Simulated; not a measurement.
## Co4O4F: single-point calculation (part 1 of 2)

System: Co4O4F (slab, 9 atoms in the cell).
Method: DFT, PBEsol, plane waves, PAW, spin-polarised.

The structure derives from an entry of the Crystallography Open Database. Figures and captions count atoms from 1; the log counts them from 0 in places.

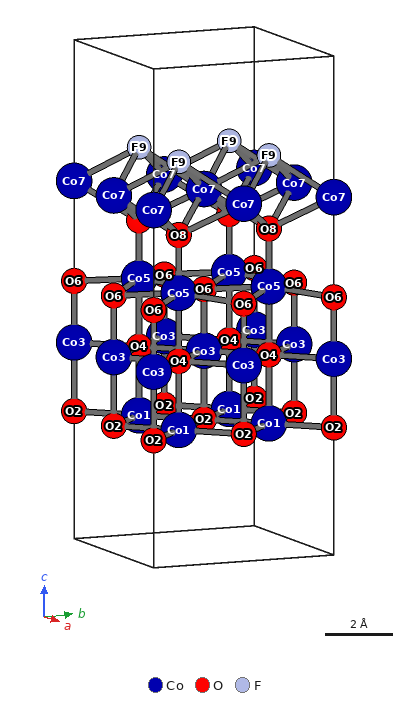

The input geometry (ball-and-stick view of the 2 × 2 repeat of the cell, with the vacuum cut short, seen slightly off an axis; atoms are numbered from 1 in the order of the input). An atom can appear more than once, as a periodic image.

### Input file
```yaml
crystal:
  lattice:
    - [2.9464519439, 0.0, 0.0]
    - [0.0, 2.9464519439, 0.0]
    - [0.0, 0.0, 25.2503684499]
  atoms:
    - { symbol: Co, position: [0.5, 0.5, 0.3366287513], spin: 2.56 }
    - { symbol: O, position: [0.0, 0.0, 0.3366287513], spin: 0.32 }
    - { symbol: Co, position: [0.0, 0.0, 0.4191406621], spin: 2.74 }
    - { symbol: O, position: [0.5, 0.5, 0.4191406621], spin: 0.4 }
    - { symbol: Co, position: [0.5, 0.5, 0.5009983909], spin: 2.67 }
    - { symbol: O, position: [0.0, 0.0, 0.4929160685], spin: 0.41 }
    - { symbol: Co, position: [0.0, 0.0, 0.6131003463], spin: 2.6 }
    - { symbol: O, position: [0.5, 0.5, 0.5704955919], spin: 0.36 }
    - { symbol: F, position: [0.5, 0.5, 0.6582972138], spin: 1.0 }
basis:
  ecutwfc: 420
  xc_grid: 3
  precision: f64
kpoints:
  mp_grid: { grid: [10, 10, 1] }
hamiltonian:
  xc: pbesol
scf:
  occupations: { method: gaussian, width: 0.1 }
  eigensolver: { kind: davidson }
output:
  forces: true
  eigenvalues: true
magnetization:
  spin_polarized: true
efield:
  axis: 3
  dipole_correction: true
  ramp_width: 0.04
```

Hardware: 2 threads of Intel Xeon @ 2.50GHz (Skylake/Cascade Lake), 189 GiB of memory available, shared host.

Command:
```bash
dft run input.yaml --threads 2 --pin off --max-ram 5120MiB --backend cpu --events-out ev --progress --plain --runs-dir out
```

### What the program printed
```
Engine: dft, x86_64-unknown-linux-gnu
Pseudopotentials: kind: paw
Pseudopotential: Co, paw, valence charge 17, recommended cutoff 420 eV (normal), Co.paw
Pseudopotential: O, paw, valence charge 6, recommended cutoff 420 eV (normal), O.paw
Pseudopotential: F, paw, valence charge 7, recommended cutoff 420 eV (normal), F.paw
Functional definition: PBEsol
  exchange = pbesol_x
  correlation = pbesol_c
Crystal: 9 atoms, lattice volume = 219.213 Å³
Basis set: ecut = 420 eV, 4193 PW (Γ), exchange–correlation on 60×60×540 points (27 copies of the dense FFT grid, shifted against one another)
Bands: 68, of which v1, the nominal top of the filled ones, is band 50 counted from 1 (49 counted from 0)
Symmetry: 8 space group operations
k-points: 21 of 100
Non-local potential: Co, projectors of the file, l = 0: 3, l = 1: 2, l = 2: 3, l = 3: 1
Non-local potential: O, projectors of the file, l = 0: 2, l = 1: 2, l = 2: 1
Non-local potential: F, projectors of the file, l = 0: 2, l = 1: 2, l = 2: 1
PAW form: soft (Blöchl's): semilocal exchange-correlation on the pseudo side does not see the compensation charge
PAW frozen core: Co, regenerated for the run's functional, and the local potential with it (the file was generated under x = pbe(κ = 0.804, μ = 0.2195149727645171), c = pbe(β = 0.06672455060314922))
PAW frozen core: O, regenerated for the run's functional, and the local potential with it (the file was generated under x = pbe(κ = 0.804, μ = 0.2195149727645171), c = pbe(β = 0.06672455060314922))
PAW frozen core: F, regenerated for the run's functional, and the local potential with it (the file was generated under x = pbe(κ = 0.804, μ = 0.2195149727645171), c = pbe(β = 0.06672455060314922))
PAW one-centre angular grid: Co, 590 points (default); XC on 64 Gauss nodes
PAW one-centre angular grid: O, 110 points (default); XC on 64 Gauss nodes
PAW one-centre angular grid: F, 110 points (default); XC on 64 Gauss nodes
Initial density: superposition of atomic densities (neutral atoms: chi_scale 0, normalization atom)
Starting moments: Σ|m| = 13.06 μB on 9 of 9 sites
Initial wavefunctions: pseudopotential atomic-orbital guess
Functional: x = pbesol(κ = 0.804, μ = 0.12345679012345678), c = pbesol(β = 0.046)
iter 1 solved again at ethr=6.11e-3 eV; its pass at ethr=1.00e-1 eV (dr2=6.05e0 eV) is discarded
SCF iter   1: F=—  HF=-23396.641848 eV  |F-HF|=—  |Δ(HF+E_count)|=         —  Δρ=4.43e-2 (↑3.54e-2 ↓4.43e-2)  dr2=5.99e0  dr2_m=2.13e0  M=10.741 μB ∫|m|=10.781 μB  β_m=1.00  ethr=6.11e-3  p=-0.000 e·Å  D=-4.54e-6 V/Å  ΔV_dip=0.00 eV  dr2_dipole=1.48e0  V_vac-E_F(+/−)=5.66/5.66 eV  ⟨swp⟩=5.5  Hψ=14760  notcnv=0
Mixer restart at iter 1: flushing history
efield: sawtooth ramp at fractional position 0.9775 (placed from the atoms, in the widest stretch of the axis that holds none; the zero of the levels goes with the place), width 0.0400; the density the first Hamiltonian is built on has a dipole p = -0.000 e·Å; the dipole correction subtracts the counter field D = -4.54e-6 V/Å, which shifts the + side's vacuum level by +0.00 eV against the − side's; the planar-averaged density in the ramp window peaks in size at 8.9e-6 e/Å³
preconditioner: auto → LDOS  [metal: Δε(μ)=0.001 eV  Ē_g=11.490 eV  σ=0.100 eV  W_gap=0.01  n_scr=54 (ndim 8)  ℏωp=20.5 eV  f_vac=0.572  D(μ)=16.07/eV (n_scr^D=188)]
spin=Collinear: LDOS preconditioning applied to the charge; magnetization (m = ρ↑ − ρ↓) channel mixes plain (no charge-response kernel on spin).
SCF iter   2: F=—  HF=-23401.934299 eV  |F-HF|=—  |Δ(HF+E_count)|=    5.29e0  Δρ=3.24e-2 (↑3.24e-2 ↓2.58e-2)  dr2=2.80e0  dr2_m=1.11e0  M=9.487 μB ∫|m|=9.549 μB  β_m=0.41  ethr=6.06e-3  p=-0.039 e·Å  D=-3.19e-2 V/Å  ΔV_dip=0.80 eV  dr2_dipole=8.36e-1  V_vac-E_F(+/−)=5.83/5.03 eV  ⟨swp⟩=4.8  Hψ=6159  notcnv=0  defer=48
density mixer auto → msr1: a metal under ldos (density of states about μ 3.24 of a free-electron gas's, 54 screened modes)
SCF iter   3: F=—  HF=-23405.736933 eV  |F-HF|=—  |Δ(HF+E_count)|=         —  Δρ=2.30e-2 (↑2.30e-2 ↓1.69e-2)  dr2=9.16e-1  dr2_m=5.81e-1  M=9.270 μB ∫|m|=9.343 μB  β_m=0.41  ethr=2.83e-3  p=-0.091 e·Å  D=-7.48e-2 V/Å  ΔV_dip=1.89 eV  dr2_dipole=2.63e-1  V_vac-E_F(+/−)=6.34/4.45 eV  ⟨swp⟩=5.7  Hψ=6551  notcnv=0  defer=33
Mixer restart at iter 3: flushing history
SCF iter   4: F=—  HF=-23406.888005 eV  |F-HF|=—  |Δ(HF+E_count)|=    1.15e0  Δρ=1.61e-2 (↑1.61e-2 ↓1.30e-2)  dr2=2.91e-1  dr2_m=3.36e-1  M=9.181 μB ∫|m|=9.247 μB  β_m=0.70  ethr=9.25e-4  p=-0.128 e·Å  D=-1.06e-1 V/Å  ΔV_dip=2.67 eV  dr2_dipole=7.08e-2  V_vac-E_F(+/−)=6.85/4.18 eV  ⟨swp⟩=5.6  Hψ=6338  notcnv=0  defer=24
iter 5 solved again at ethr=1.94e-5 eV; its pass at ethr=2.94e-4 eV (dr2=1.92e-2 eV) is discarded
SCF iter   5: F=—  HF=-23407.587403 eV  |F-HF|=—  |Δ(HF+E_count)|=   6.99e-1  Δρ=6.77e-3 (↑5.33e-3 ↓6.77e-3)  dr2=1.91e-2  dr2_m=6.74e-2  M=8.862 μB ∫|m|=8.925 μB  β_m=0.85  ethr=1.94e-5  p=-0.184 e·Å  D=-1.52e-1 V/Å  ΔV_dip=3.84 eV  dr2_dipole=1.69e-5  V_vac-E_F(+/−)=7.59/3.75 eV  ⟨swp⟩=2.8  Hψ=12918  notcnv=0  defer=14
SCF iter   6: F=—  HF=-23407.598001 eV  |F-HF|=—  |Δ(HF+E_count)|=   1.06e-2  Δρ=5.89e-3 (↑5.29e-3 ↓5.89e-3)  dr2=1.74e-2  dr2_m=5.49e-2  M=8.647 μB ∫|m|=8.710 μB  β_m=0.93  ethr=1.93e-5  p=-0.190 e·Å  D=-1.57e-1 V/Å  ΔV_dip=3.96 eV  dr2_dipole=5.02e-6  V_vac-E_F(+/−)=7.67/3.72 eV  ⟨swp⟩=4.3  Hψ=7773  notcnv=0  defer=6
SCF iter   7: F=—  HF=-23407.596341 eV  |F-HF|=—  |Δ(HF+E_count)|=   1.66e-3  Δρ=3.58e-3 (↑3.58e-3 ↓3.56e-3)  dr2=6.52e-3  dr2_m=2.23e-2  M=8.534 μB ∫|m|=8.596 μB  β_m=0.78  ethr=1.76e-5  p=-0.187 e·Å  D=-1.54e-1 V/Å  ΔV_dip=3.89 eV  dr2_dipole=1.91e-5  V_vac-E_F(+/−)=7.53/3.64 eV  ⟨swp⟩=4.1  Hψ=7552  notcnv=0  defer=3
SCF iter   8: F=—  HF=-23407.595589 eV  |F-HF|=—  |Δ(HF+E_count)|=   7.53e-4  Δρ=1.91e-3 (↑1.91e-3 ↓1.59e-3)  dr2=4.89e-3  dr2_m=4.74e-3  M=8.368 μB ∫|m|=8.425 μB  β_m=0.77  ethr=6.59e-6  p=-0.189 e·Å  D=-1.56e-1 V/Å  ΔV_dip=3.95 eV  dr2_dipole=2.84e-5  V_vac-E_F(+/−)=7.62/3.67 eV  ⟨swp⟩=4.2  Hψ=7930  notcnv=0  defer=2
SCF iter   9: F=—  HF=-23407.595613 eV  |F-HF|=—  |Δ(HF+E_count)|=   2.45e-5  Δρ=4.46e-4 (↑4.24e-4 ↓4.46e-4)  dr2=5.35e-4  dr2_m=1.78e-4  M=8.393 μB ∫|m|=8.451 μB  β_m=0.76  ethr=4.94e-6  p=-0.188 e·Å  D=-1.55e-1 V/Å  ΔV_dip=3.91 eV  dr2_dipole=6.83e-6  V_vac-E_F(+/−)=7.57/3.66 eV  ⟨swp⟩=3.9  Hψ=6123  notcnv=0  defer=15
SCF iter  10: F=—  HF=-23407.595603 eV  |F-HF|=—  |Δ(HF+E_count)|=   1.01e-5  Δρ=1.30e-4 (↑8.29e-5 ↓1.30e-4)  dr2=4.53e-5  dr2_m=9.65e-6  M=8.402 μB ∫|m|=8.460 μB  β_m=0.78  ethr=5.41e-7  p=-0.188 e·Å  D=-1.55e-1 V/Å  ΔV_dip=3.93 eV  dr2_dipole=2.84e-6  V_vac-E_F(+/−)=7.59/3.66 eV  ⟨swp⟩=4.0  Hψ=6437  notcnv=0  defer=5
SCF iter  11: F=—  HF=-23407.595613 eV  |F-HF|=—  |Δ(HF+E_count)|=   1.01e-5  Δρ=4.72e-5 (↑3.92e-5 ↓4.72e-5)  dr2=5.87e-6  dr2_m=1.14e-6  M=8.403 μB ∫|m|=8.461 μB  β_m=0.82  ethr=4.57e-8  p=-0.188 e·Å  D=-1.55e-1 V/Å  ΔV_dip=3.92 eV  dr2_dipole=6.25e-9  V_vac-E_F(+/−)=7.59/3.67 eV  ⟨swp⟩=4.2  Hψ=6209  notcnv=0  defer=6
SCF iter  12: F=—  HF=-23407.595616 eV  |F-HF|=—  |Δ(HF+E_count)|=   2.31e-6  Δρ=2.68e-5 (↑1.19e-5 ↓2.68e-5)  dr2=1.81e-6  dr2_m=3.39e-7  M=8.403 μB ∫|m|=8.461 μB  β_m=0.91  ethr=5.93e-9  p=-0.188 e·Å  D=-1.55e-1 V/Å  ΔV_dip=3.92 eV  dr2_dipole=1.28e-8  V_vac-E_F(+/−)=7.59/3.67 eV  ⟨swp⟩=3.4  Hψ=5498  notcnv=0  defer=5
SCF iter  13: F=—  HF=-23407.595615 eV  |F-HF|=—  |Δ(HF+E_count)|=   1.55e-7  Δρ=2.31e-5 (↑1.07e-5 ↓2.31e-5)  dr2=6.45e-7  dr2_m=4.89e-7  M=8.403 μB ∫|m|=8.461 μB  β_m=0.89  ethr=1.82e-9  p=-0.188 e·Å  D=-1.55e-1 V/Å  ΔV_dip=3.92 eV  dr2_dipole=7.09e-8  V_vac-E_F(+/−)=7.59/3.67 eV  ⟨swp⟩=3.5  Hψ=5788  notcnv=0  defer=1
SCF iter  14: F=—  HF=-23407.595616 eV  |F-HF|=—  |Δ(HF+E_count)|=   4.00e-7  Δρ=5.96e-6 (↑3.66e-6 ↓5.96e-6)  dr2=1.67e-7  dr2_m=2.17e-8  M=8.402 μB ∫|m|=8.461 μB  β_m=0.85  ethr=6.51e-10  p=-0.188 e·Å  D=-1.55e-1 V/Å  ΔV_dip=3.92 eV  dr2_dipole=9.06e-10  V_vac-E_F(+/−)=7.59/3.67 eV  ⟨swp⟩=2.5  Hψ=5137  notcnv=0
SCF iter  15: F=—  HF=-23407.595616 eV  |F-HF|=—  |Δ(HF+E_count)|=   4.80e-8  Δρ=1.92e-6 (↑1.74e-6 ↓1.92e-6)  dr2=2.22e-8  dr2_m=5.69e-10  M=8.402 μB ∫|m|=8.461 μB  β_m=0.84  ethr=1.68e-10  p=-0.188 e·Å  D=-1.55e-1 V/Å  ΔV_dip=3.92 eV  dr2_dipole=3.37e-10  V_vac-E_F(+/−)=7.59/3.67 eV  ⟨swp⟩=3.0  Hψ=5102  notcnv=0
SCF iter  16: F=-23407.595616 eV  HF=-23407.595616 eV  |F-HF|=3.65e-8  |Δ(HF+E_count)|=   3.57e-8  Δρ=3.40e-6 (↑8.49e-7 ↓3.40e-6)  dr2=4.29e-8  dr2_m=4.76e-9  M=8.402 μB ∫|m|=8.461 μB  ethr=2.24e-11  p=-0.188 e·Å  D=-1.55e-1 V/Å  ΔV_dip=3.92 eV  dr2_dipole=1.46e-11  V_vac-E_F(+/−)=7.59/3.67 eV  ⟨swp⟩=3.5  Hψ=6071  notcnv=0
SCF 1 converged in 16 iterations: F = -23407.595616 eV  dr2 = 4.29e-8
  Residual-converged pass: ⟨swp⟩=2.0  Hψ=4510  notcnv=0  max |occ|·‖R‖ = 6.5e-6 eV (tolerance 6.7e-6 eV)  dr2=4.30e-8  dr2_m=4.78e-9  dr2_onsite=7.87e-9  max |Δocc| = 7.3e-10
  greatest PAW one-centre occupation: 1.004 electrons in one spin orbital (limit 2), on the Co atom at site 0 (counted from 0), in its partial waves of l = 1
```

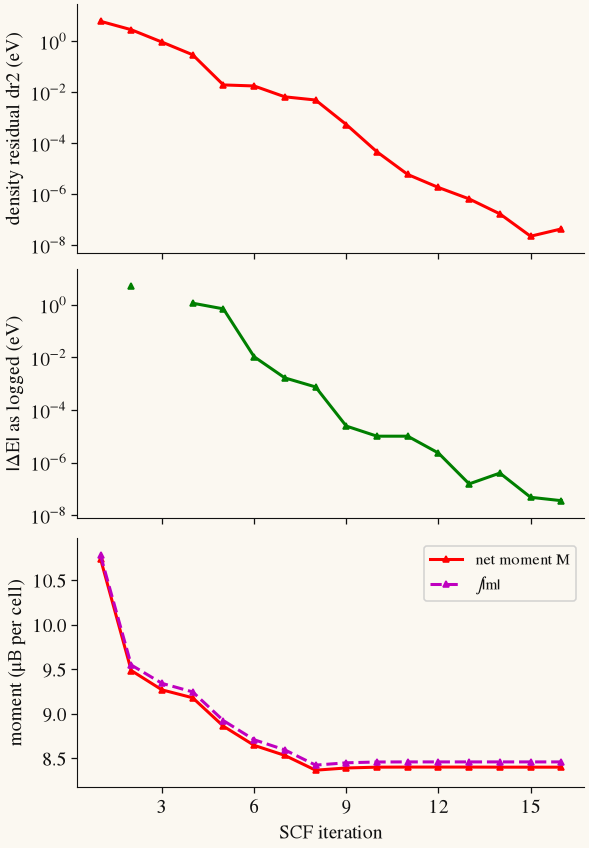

Convergence of the self-consistent field: density residual dr2, size of the energy change and magnetic moment against the SCF iteration. The residual falls almost steadily, with no more than small rises. The net moment goes from 10.7 to 8.4 μB per cell.

Run time: the run behind this (9 atoms in its input) took 2.5 min on 2 threads of Intel Xeon at 2.5 GHz (Skylake/Cascade Lake). The machine was shared, and the program was a development build.
